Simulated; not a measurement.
# Si on a Si(111) slab cut from the Fd-3m phase: a line through an energy map

Aim: follow the energy of Si on a Si(111) slab cut from the Fd-3m phase (4 atoms of substrate and one adsorbate in a 1 × 1 cell) along one coordinate, position of Si5 along the long diagonal of the hexagonal surface cell, from above Si4, with the other held at height of Si5 above the plane of Si4 = 3.27 Å.

Computed with an electronic-structure code (DFT LDA, scalar-relativistic, plane waves, PAW, unless a step's input says otherwise).

19 further runs of the same task are left out: 19 set aside as unsound or not needed.

### 1 The structure to begin with

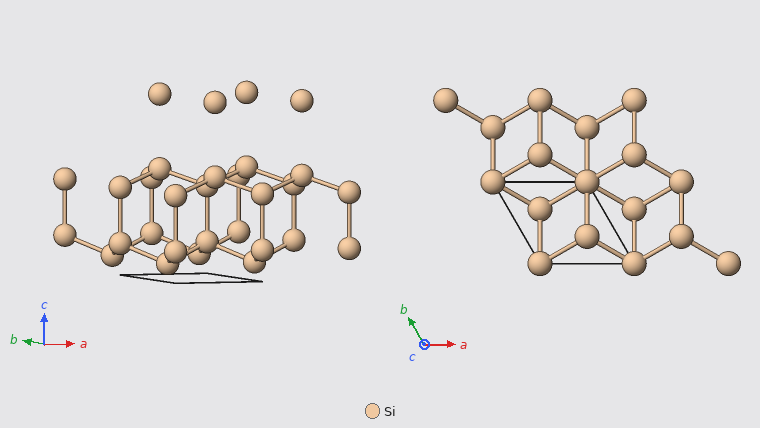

Start, viewed from the side (left, normal up) and from above (right); silicon light orange; 2×2 surface cells, with atoms on the cell's edges repeated; the outline under the slab is one cell, and the vacuum is left out.

As a file:

```cif
data_structure
_symmetry_space_group_name_H-M 'P 1'
_symmetry_Int_Tables_number 1
_cell_length_a 3.8198
_cell_length_b 3.8198
_cell_length_c 20.8775
_cell_angle_alpha 90.000
_cell_angle_beta 90.000
_cell_angle_gamma 120.000
_cell_volume 263.80
loop_
_atom_site_label
_atom_site_type_symbol
_atom_site_fract_x
_atom_site_fract_y
_atom_site_fract_z
_atom_site_occupancy
Si1 Si 0.33333 0.66667 0.19159 1
Si2 Si 0.00000 0.00000 0.22894 1
Si3 Si 0.00000 0.00000 0.34659 1
Si4 Si 0.66667 0.33333 0.37732 1
Si5 Si 0.66667 0.33333 0.53395 1
```

This is the geometry of the first run shown, built on a cell relaxed beforehand with the same method.

### 2 Plan of the line

Atoms count from 1 in the order of the input.

Si is moved along a line over the surface and along the normal, above a rigid substrate.

First coordinate, position of Si5 along the long diagonal of the hexagonal surface cell, from above Si4: 9 values from 0.00 to 5.88 Å, periodic. Second coordinate, height of Si5 above the plane of Si4: 8 values from −0.19 to 3.97 Å.

Nothing else is relaxed. Points are written as (first, second).

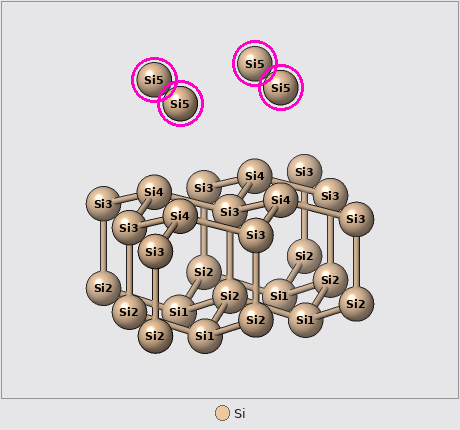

The geometry at (0.00 Å, 3.27 Å). Rings mark the moved atoms.

### 3 Grid point (0.00 Å, 3.27 Å)

The cell repeats along c, and a dipole correction in the vacuum removes the field between the copies.

The input, input.yaml:

```yaml
crystal:
  lattice:
    - [3.8197534856, 0.0, 0.0]
    - [-1.9098767428, 3.3080035547, 0.0]
    - [0.0, 0.0, 20.8774703619]
  atoms:
    - { symbol: Si, position: [0.3333333333, 0.6666666667, 0.1915940931] }
    - { symbol: Si, position: [0.0, 0.0, 0.2289407592] }
    - { symbol: Si, position: [0.0, 0.0, 0.3465910495] }
    - { symbol: Si, position: [0.6666666667, 0.3333333333, 0.3773191975] }
    - { symbol: Si, position: [0.6666666667, 0.3333333333, 0.5339473686], spin: 2.0 }
basis:
  ecutwfc: 420
kpoints:
  mp_grid: { grid: [9, 9, 1] }
hamiltonian:
  xc: lda
scf:
  occupations: { method: gaussian, width: 0.05 }
output:
  forces: true
  eigenvalues: true
  populations: true
magnetization:
  spin_polarized: true
efield:
  axis: 3
  dipole_correction: true
  ramp_width: 0.04
```

Run with:

```
$ dft run input.yaml --threads 1 --pin off --max-ram 3072MiB --backend cpu --events-out ev --progress --plain --runs-dir out
```

The program printed (excerpt; [...] marks lines left out):

```text
Warning: RAYON_NUM_THREADS=1 ignored (pool sized by the plan → 1); use --threads N
[...]
Pseudopotentials: kind: paw
Pseudopotential: Si, paw, valence charge 4, recommended cutoff 420 eV (normal), Si.paw
Functional definition: SPW92
[...]
Crystal: 5 atoms, lattice volume = 263.803 Å³
Basis set: ecut = 420 eV, 5169 PW (Γ)
Bands: 16, of which v1, the nominal top of the filled ones, is band 10 counted from 1 (9 counted from 0)
Symmetry: 6 space group operations
k-points: 12 of 81 (time reversal used)
[...]
Starting moments: Σ|m| = 2 μB on 1 of 5 sites
[...]
SCF iter   1: F=—  HF=-3039.304117 eV  |F-HF|=—  |Δ(HF+E_count)|=         —  Δρ=1.98e-2 (↑1.98e-2 ↓1.27e-2)  dr2=2.13e1  dr2_m=1.89e-1  M=0.949 μB ∫|m|=0.980 μB  β_m=0.30  ethr=3.10e-3  p=-0.000 e·Å  D=-3.53e-8 V/Å  ΔV_dip=0.00 eV  dr2_dipole=9.96e0  V_vac-E_F(+/−)=6.01/6.01 eV  ⟨swp⟩=8.5 [...]
spin=Collinear: LDOS preconditioning applied to the charge; magnetization (m = ρ↑ − ρ↓) channel mixes plain (no charge-response kernel on spin).
[...]
spin-set hold released at iteration 9 (site moments contracting): the magnetisation degrees of freedom join the quasi-Newton model from the next iteration; the mixer history was flushed
[...]
density mixer auto → msr1: a metal under ldos (density of states about μ 0.90 of a free-electron gas's, 10 screened modes)
[...]
Magnetization: 0.7157 μB (10.3578 up, 9.6422 down)
Absolute magnetization: 0.7234 μB (∫|ρ↑−ρ↓|, with the PAW one-centre terms)
Spin contamination: 0.0052 ħ² per cell (⟨S²⟩ above its minimum at these occupations)
Per-site moments (μB) at R_I (Å): [(0.13289679120922335, 0.9648835950262374), (0.019915979905913036, 0.9648835950262374), (0.02807388490746052, 0.947409429655453), (0.009525238353928217, 0.947409429655453), (0.11154619275689442, 1.348874999991277)]
Free energy (F): -3038.328550 eV
[...]
E sigma→0 (E₀):  -3038.326219 eV
Entropy (-TS):   -0.004663 eV (-0.933 meV/atom)
Fermi energy:    -0.643303 eV
Dipole field:    D = 0.008231 V/Å  (p = 0.011999 e·Å, saw-weighted, corrected)
Work function:   Φ+ = 4.6781 eV   Φ− = 4.8499 eV
Levels:          The Fermi level and band energies are counted from a zero that moves with the ramp; work functions are not
[...]
--- Forces (eV/Å), atoms counted from 1 ---
  atom   1  Si     0.00000000    -0.00000000     0.69805905
  atom   2  Si    -0.00000000     0.00000000    -0.37985248
  atom   3  Si     0.00000000    -0.00000000    -0.41295407
  atom   4  Si     0.00000000     0.00000000     1.43926739
  atom   5  Si    -0.00000000    -0.00000000    -1.34462297
[...]
--- Band table (eV; the first three rows and the last of 24) ---
  k-point 0 ↑: bands = ["-12.0641", "-10.9191", "-8.0230", "-5.7409", "-2.6254", "-1.5305", "-1.5305", "-0.8917", "-0.8917", "-0.8105", "0.9507", "1.9806", "2.1242", "2.3040", "2.3040", "2.6884"]
[...]
--- Löwdin populations: 5 sites ---
  site symbol       q [e]    m [muB]
     0     Si      3.9406     0.4271
     1     Si      3.9757     0.0085
     2     Si      3.9215     0.0641
     3     Si      3.9844     0.0211
     4     Si      3.9861     0.1844
  spilling = 0.009586 (of n_electrons = 20.000000)
```

It took 9 s on 1 thread of Intel Xeon 6975P-C (Granite Rapids), shared host; peak memory 0.46 GiB.

Read from this run: work function 4.68 eV (top face), 4.85 eV (bottom face); dipole along +c 0.012 e·Å per cell.

### 4 Point (0.74 Å, 3.27 Å)

Edit input.yaml of step 3 so:

```diff
@@ -10,3 +10,3 @@
     - { symbol: Si, position: [0.6666666667, 0.3333333333, 0.3773191975] }
-    - { symbol: Si, position: [0.6666666667, 0.3333333333, 0.5339473686], spin: 2.0 }
+    - { symbol: Si, position: [0.7777777778, 0.2222222222, 0.5339473686], spin: 2.0 }
 basis:
```

Run with:

```
$ dft run input.yaml --threads 1 --pin off --max-ram 3072MiB --backend cpu --events-out ev --progress --plain --runs-dir out
```

The program printed (excerpt; [...] marks lines left out):

```text
[...]
SCF converged after 20 iterations
Magnetization: 0.7069 μB (10.3535 up, 9.6465 down)
Absolute magnetization: 0.7149 μB (∫|ρ↑−ρ↓|, with the PAW one-centre terms)
Spin contamination: 0.0053 ħ² per cell (⟨S²⟩ above its minimum at these occupations)
Per-site moments (μB) at R_I (Å): [(0.11943533673245912, 0.96488359494201), (0.017797122915108127, 0.96488359494201), (0.026495377665631842, 0.9474094295696721), (0.0074496346391570946, 0.9474094295696721), (0.14374865126817413, 1.3825391197518664)]
Free energy (F): -3038.210703 eV
[...]
E sigma→0 (E₀):  -3038.208317 eV
Entropy (-TS):   -0.004771 eV (-0.954 meV/atom)
Fermi energy:    -0.596930 eV
Dipole field:    D = 0.011267 V/Å  (p = 0.016425 e·Å, saw-weighted, corrected)
Work function:   Φ+ = 4.6070 eV   Φ− = 4.8422 eV
Levels:          The Fermi level and band energies are counted from a zero that moves with the ramp; work functions are not
[...]
--- Forces (eV/Å), atoms counted from 1 ---
  atom   1  Si    -0.03222191     0.01860333     0.68523759
  atom   2  Si     0.04996121    -0.02884512    -0.39932654
  atom   3  Si    -0.02234786     0.01290255    -0.36462158
  atom   4  Si     0.25669848    -0.14820494     1.27184985
  atom   5  Si    -0.25209043     0.14554448    -1.19323388
[...]
--- Band table (eV; the first three rows and the last of 50) ---
  k-point 0 ↑: bands = ["-12.0674", "-10.9140", "-8.0452", "-5.7371", "-2.6044", "-1.5453", "-1.5393", "-0.8959", "-0.8833", "-0.8032", "0.9394", "1.8568", "2.0999", "2.2610", "2.4613", "2.6084"]
[...]
--- Löwdin populations: 5 sites ---
  site symbol       q [e]    m [muB]
     0     Si      3.9423     0.3840
     1     Si      3.9742     0.0065
     2     Si      3.9250     0.0610
     3     Si      3.9815     0.0153
     4     Si      3.9835     0.2299
  spilling = 0.009673 (of n_electrons = 20.000000)
```

Wall time 20 s (1 thread of Intel Xeon 6975P-C (Granite Rapids), shared host); peak memory 0.52 GiB.

This gives work function 4.61 eV (top face), 4.84 eV (bottom face); dipole along +c 0.016 e·Å per cell.

### 5 Grid point (1.47 Å, 3.27 Å)

Edit input.yaml of step 4 so:

```diff
@@ -10,3 +10,3 @@
     - { symbol: Si, position: [0.6666666667, 0.3333333333, 0.3773191975] }
-    - { symbol: Si, position: [0.7777777778, 0.2222222222, 0.5339473686], spin: 2.0 }
+    - { symbol: Si, position: [0.8888888889, 0.1111111111, 0.5339473686], spin: 2.0 }
 basis:
```

Run with:

```
$ dft run input.yaml --threads 1 --pin off --max-ram 3072MiB --backend cpu --events-out ev --progress --plain --runs-dir out
```

The program printed (excerpt; [...] marks lines left out):

```text
[...]
SCF converged after 22 iterations
Magnetization: 0.1618 μB (10.0809 up, 9.9191 down)
Absolute magnetization: 0.1620 μB (∫|ρ↑−ρ↓|, with the PAW one-centre terms)
Spin contamination: 0.0015 ħ² per cell (⟨S²⟩ above its minimum at these occupations)
Per-site moments (μB) at R_I (Å): [(0.009078149346781503, 0.96488359494201), (0.0013811569859872794, 0.96488359494201), (0.0018302941834188768, 0.9474094295696721), (0.0031140345784066064, 0.9474094295696721), (0.08183442551497834, 1.4789409635859911)]
Free energy (F): -3037.994436 eV
[...]
E sigma→0 (E₀):  -3037.991219 eV
Entropy (-TS):   -0.006433 eV (-1.287 meV/atom)
Fermi energy:    -0.550150 eV
Dipole field:    D = 0.020576 V/Å  (p = 0.029998 e·Å, saw-weighted, corrected)
Work function:   Φ+ = 4.4871 eV   Φ− = 4.9166 eV
Levels:          The Fermi level and band energies are counted from a zero that moves with the ramp; work functions are not
[...]
--- Forces (eV/Å), atoms counted from 1 ---
  atom   1  Si    -0.09630607     0.05560234     0.68789240
  atom   2  Si     0.08885904    -0.05130279    -0.50356923
  atom   3  Si    -0.01378598     0.00795934    -0.21037056
  atom   4  Si     0.22495902    -0.12988015     0.93915581
  atom   5  Si    -0.20372595     0.11762123    -0.91319528
[...]
--- Band table (eV; the first three rows and the last of 50) ---
  k-point 0 ↑: bands = ["-12.0859", "-10.8722", "-8.0328", "-5.6962", "-2.5079", "-1.6026", "-1.5968", "-0.8242", "-0.8177", "-0.7603", "0.9313", "1.7819", "2.2076", "2.2863", "2.4152", "2.5875"]
[...]
--- Löwdin populations: 5 sites ---
  site symbol       q [e]    m [muB]
     0     Si      3.9532     0.0286
     1     Si      3.9732     0.0010
     2     Si      3.9310     0.0039
     3     Si      3.9654     0.0099
     4     Si      3.9789     0.1163
  spilling = 0.009914 (of n_electrons = 20.000000)
```

Run time: 21 s. Hardware: 1 thread of Intel Xeon 6975P-C (Granite Rapids), shared host; peak memory 0.52 GiB.

This gives work function 4.49 eV (top face), 4.92 eV (bottom face); dipole along +c 0.030 e·Å per cell.

### 6 The run at (2.21 Å, 3.27 Å)

Edit input.yaml of step 5 so:

```diff
@@ -10,3 +10,3 @@
     - { symbol: Si, position: [0.6666666667, 0.3333333333, 0.3773191975] }
-    - { symbol: Si, position: [0.8888888889, 0.1111111111, 0.5339473686], spin: 2.0 }
+    - { symbol: Si, position: [1.0, 0.0, 0.5339473686], spin: 2.0 }
 basis:
```

Run with:

```
$ dft run input.yaml --threads 1 --pin off --max-ram 3072MiB --backend cpu --events-out ev --progress --plain --runs-dir out
```

The program printed (excerpt; [...] marks lines left out):

```text
Warning: RAYON_NUM_THREADS=1 ignored (pool sized by the plan → 1); use --threads N
[...]
[... 3 set-up lines as earlier in the session ...]
[...]
Crystal: 5 atoms, lattice volume = 263.803 Å³
Basis set: ecut = 420 eV, 5169 PW (Γ)
Bands: 16, of which v1, the nominal top of the filled ones, is band 10 counted from 1 (9 counted from 0)
[... 1 set-up line as earlier in the session ...]
k-points: 12 of 81 (time reversal used)
[...]
Starting moments: Σ|m| = 2 μB on 1 of 5 sites
[...]
SCF iter   1: F=—  HF=-3039.099324 eV  |F-HF|=—  |Δ(HF+E_count)|=         —  Δρ=2.08e-2 (↑2.08e-2 ↓1.30e-2)  dr2=2.46e1  dr2_m=2.24e-1  M=0.687 μB ∫|m|=0.719 μB  β_m=0.30  ethr=3.10e-3  p=-0.000 e·Å  D=-3.53e-8 V/Å  ΔV_dip=0.00 eV  dr2_dipole=1.19e1  V_vac-E_F(+/−)=5.87/5.87 eV  ⟨swp⟩=8.5 [...]
spin=Collinear: LDOS preconditioning applied to the charge; magnetization (m = ρ↑ − ρ↓) channel mixes plain (no charge-response kernel on spin).
[...]
WARN: the starting moments were not kept: the SCF closed with an absolute magnetisation of 6.8e-6 μB, where they sum to 2 μB in size (1 site). That is at most 0.1 of that sum. Measured as dr2_m measures the in/out step, that magnetisation stands 2.2e-12 eV from none, at or under the [...]
E sigma→0 (E₀):  -3037.912812 eV
Entropy (-TS):   -0.004293 eV (-0.859 meV/atom)
Fermi energy:    -0.497444 eV
Dipole field:    D = 0.027292 V/Å  (p = 0.039788 e·Å, saw-weighted, corrected)
Work function:   Φ+ = 4.3606 eV   Φ− = 4.9304 eV
Levels:          The Fermi level and band energies are counted from a zero that moves with the ramp; work functions are not
[...]
--- Forces (eV/Å), atoms counted from 1 ---
  atom   1  Si     0.00000000    -0.00000000     0.67456186
  atom   2  Si    -0.00000000     0.00000000    -0.54609925
  atom   3  Si    -0.00000000    -0.00000000    -0.13451138
  atom   4  Si     0.00000000     0.00000000     0.84177119
  atom   5  Si    -0.00000000     0.00000000    -0.83576482
[...]
--- Band table (eV; the first three rows and the last of 24) ---
  k-point 0 ↑: bands = ["-12.1045", "-10.8575", "-7.9700", "-5.6943", "-2.4753", "-1.6324", "-1.6324", "-0.7846", "-0.7846", "-0.7739", "0.9253", "1.8060", "2.2500", "2.4221", "2.4221", "2.5251"]
[...]
--- Löwdin populations: 5 sites ---
  site symbol       q [e]    m [muB]
     0     Si      3.9591     0.0000
     1     Si      3.9729    -0.0000
     2     Si      3.9359     0.0000
     3     Si      3.9581    -0.0000
     4     Si      3.9753    -0.0000
  spilling = 0.009938 (of n_electrons = 20.000000)
```

Run time: 10 s. Hardware: 1 thread of Intel Xeon 6975P-C (Granite Rapids), shared host; peak memory 0.45 GiB.

This gives work function 4.36 eV (top face), 4.93 eV (bottom face); dipole along +c 0.040 e·Å per cell.

### 7 The run at (2.94 Å, 3.27 Å)

Edit input.yaml of step 6 so:

```diff
@@ -10,3 +10,3 @@
     - { symbol: Si, position: [0.6666666667, 0.3333333333, 0.3773191975] }
-    - { symbol: Si, position: [1.0, 0.0, 0.5339473686], spin: 2.0 }
+    - { symbol: Si, position: [1.1111111111, -0.1111111111, 0.5339473686], spin: 2.0 }
 basis:
```

Run with:

```
$ dft run input.yaml --threads 1 --pin off --max-ram 3072MiB --backend cpu --events-out ev --progress --plain --runs-dir out
```

The program printed (excerpt; [...] marks lines left out):

```text
[...]
WARN: the starting moments were not kept: the SCF closed with an absolute magnetisation of 3.3e-5 μB, where they sum to 2 μB in size (1 site). That is at most 0.1 of that sum. Measured as dr2_m measures the in/out step, that magnetisation stands 6.5e-11 eV from none, at or under the [...]
SCF converged after 26 iterations
Magnetization: 0.0000 μB (10.0000 up, 10.0000 down)
Absolute magnetization: 0.0000 μB (∫|ρ↑−ρ↓|, with the PAW one-centre terms)
Spin contamination: 0.0000 ħ² per cell (⟨S²⟩ above its minimum at these occupations)
Per-site moments (μB) at R_I (Å): [(2.199383537698811e-6, 0.96488359494201), (3.0694046910028857e-7, 0.96488359494201), (3.1293455197789226e-7, 0.9474094295696721), (6.432894087349145e-8, 0.9474094295696721), (1.8062923150718616e-5, 1.5694324866212337)]
Free energy (F): -3037.935903 eV
[...]
E sigma→0 (E₀):  -3037.933419 eV
Entropy (-TS):   -0.004968 eV (-0.994 meV/atom)
Fermi energy:    -0.521678 eV
Dipole field:    D = 0.023579 V/Å  (p = 0.034374 e·Å, saw-weighted, corrected)
Work function:   Φ+ = 4.4335 eV   Φ− = 4.9257 eV
Levels:          The Fermi level and band energies are counted from a zero that moves with the ramp; work functions are not
[...]
--- Forces (eV/Å), atoms counted from 1 ---
  atom   1  Si     0.05996101    -0.03461851     0.68454357
  atom   2  Si    -0.04927352     0.02844808    -0.50445345
  atom   3  Si    -0.00908304     0.00524409    -0.20963779
  atom   4  Si    -0.01871533     0.01080530     0.87282555
  atom   5  Si     0.01711067    -0.00987885    -0.84336508
[...]
--- Band table (eV; the first three rows and the last of 50) ---
  k-point 0 ↑: bands = ["-12.0983", "-10.8626", "-7.9952", "-5.6932", "-2.4878", "-1.6252", "-1.6208", "-0.8010", "-0.7909", "-0.7674", "0.9214", "1.8161", "2.2346", "2.3368", "2.3823", "2.5772"]
[...]
--- Löwdin populations: 5 sites ---
  site symbol       q [e]    m [muB]
     0     Si      3.9573     0.0000
     1     Si      3.9736     0.0000
     2     Si      3.9302     0.0000
     3     Si      3.9628     0.0000
     4     Si      3.9770     0.0000
  spilling = 0.009948 (of n_electrons = 20.000000)
```

Run time: 21 s. Hardware: 1 thread of Intel Xeon 6975P-C (Granite Rapids), shared host; peak memory 0.52 GiB.

From the log: work function 4.43 eV (top face), 4.93 eV (bottom face); dipole along +c 0.034 e·Å per cell.

(Part 1 of 2 ends here.)
